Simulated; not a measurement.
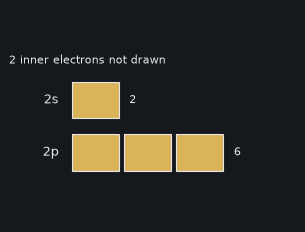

Fig. 1: The outer shells as the input fills them: a box for each of the 2l + 1 orbitals, shaded by the share of the shell that is filled, with the electron count at the right.

Run report: Rh³⁵⁺, atomic calculation

- system: the rhodium ion Rh³⁵⁺ in the configuration [Ne].
- method: scalar-relativistic Kohn-Sham, BLYP, spin-unpolarised, spherical densities, point nucleus (the in-house radial solver)

## Input file
```
Z 45
configuration [Ne]
relativity scalar-relativistic
functional b88,lyp
spin unpolarised
nucleus point
c 137.035999084
```

Energies in input and log are in hartree, lengths in bohr.

Hardware: 1 CPU thread, shared host.

## Log
```
1s      1   2.0000        -923.46867624
2s      1   2.0000        -194.63252891
2p      1   6.0000        -182.80661704
Etot -3759.641346837584
Ekin 3921.742362970042
Encl -8053.9500060389855
Eh 448.69709845312843
Exc -76.13080222176927
err 3.336508563048353e-09
it 13
```

## Orbitals

```csv
orbital,occupation,energy (eV),⟨r⟩ (bohr),outer maximum (bohr)
1s,2,−25128.9,0.03260,0.0212
2s,2,−5296.2,0.1391,0.119
2p,6,−4974.4,0.1208,0.0946
```

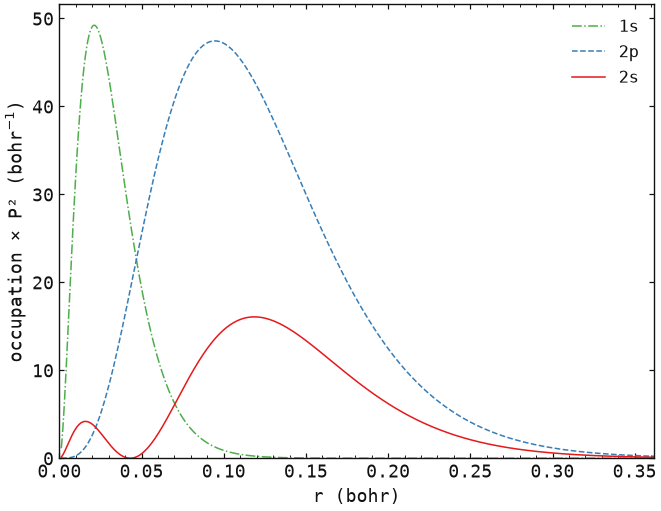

Fig. 2: The radial probability densities P² of 1s, 2s and 2p, each times its occupation. 1s: outer maximum at 0.0212 bohr, ⟨r⟩ = 0.0326 bohr, 0 nodes, eigenvalue −25.13 keV; 2p: outer maximum at 0.0946 bohr, ⟨r⟩ = 0.121 bohr, 0 nodes, eigenvalue −4974 eV; 2s: outer maximum at 0.119 bohr, ⟨r⟩ = 0.139 bohr, 1 node, eigenvalue −5296 eV.

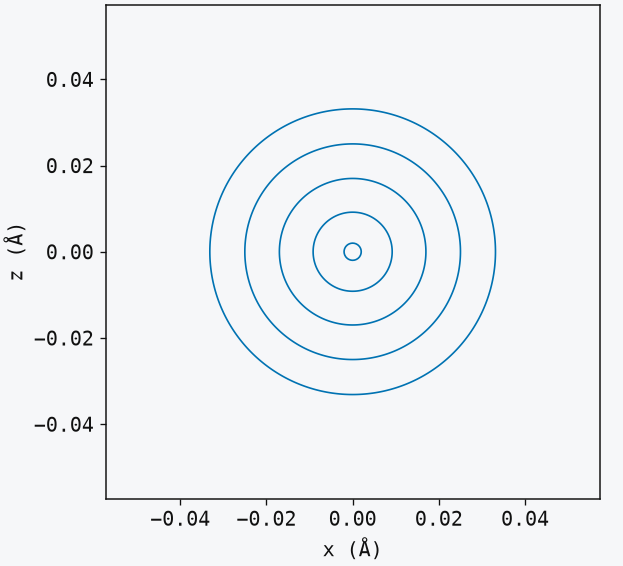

Fig. 3: One occupied orbital is shown. In the xz plane through the nucleus, contours of ψ are drawn, solid for positive and dashed for negative values, each about twice the one before. (1 bohr = 0.529 Å.) The radial function comes from the spherical calculation and is multiplied by a real spherical harmonic; the overall sign is chosen so that the largest lobe of P(r) is positive; at the scalar-relativistic level it is the large component. It is 1s. It has no angular node and no radial node. The maximum of P² lies at 0.0212 bohr, ⟨r⟩ = 0.0326 bohr, 90 % of the charge lies within 0.0584 bohr, and the eigenvalue is −25.13 keV, with 2 electrons in the shell.

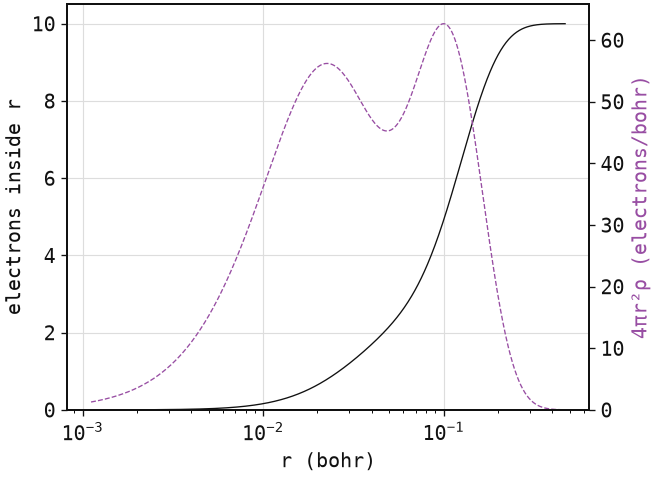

Fig. 4: The number of electrons inside radius r (solid) and the radial density 4πr²ρ (dashed). The count levels off at 10 electrons. Half of them lie within 0.102 bohr, 90 % within 0.191 bohr and 99 % within 0.284 bohr. The radial density has a minimum at 0.0486 bohr, where the count stands at 2.1; this parts the shells that the density resolves.

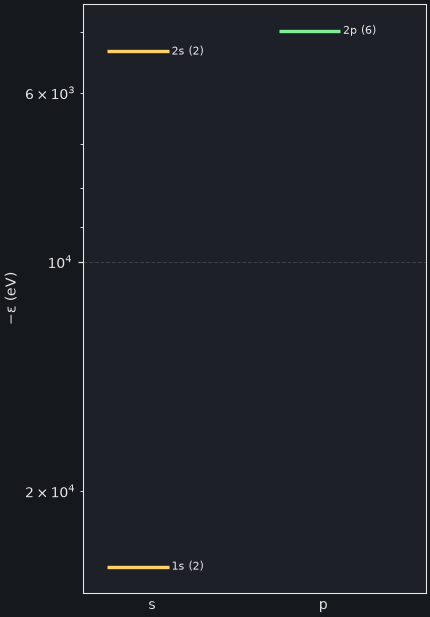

Fig. 5: All occupied levels, on a logarithmic scale of binding energy, are drawn by angular momentum (occupations in brackets). The highest occupied level is 2p at −4974 eV. From the top down the occupied levels run 2p (−4974 eV), 2s (−5296 eV), 1s (−25.13 keV). The semi-empirical ionisation energy (NIST) is 5018 eV; minus the highest level, 4974 eV, lies 0.87 % below it.

## Results in brief

| quantity | value |
| --- | --- |
| outcome | converged |
| total energy | −3759.6413 hartree |
| kinetic energy | 3921.7424 hartree |
| electron–nucleus energy | −8053.9500 hartree |
| Hartree energy | 448.697098 hartree |
| exchange–correlation energy | −76.130802 hartree |
| radius at density 0.001 e/bohr³ | 0.52 bohr |
| SCF iterations | 13 |

Run time: the run behind this took 0.1 s on one thread (processor not recorded).
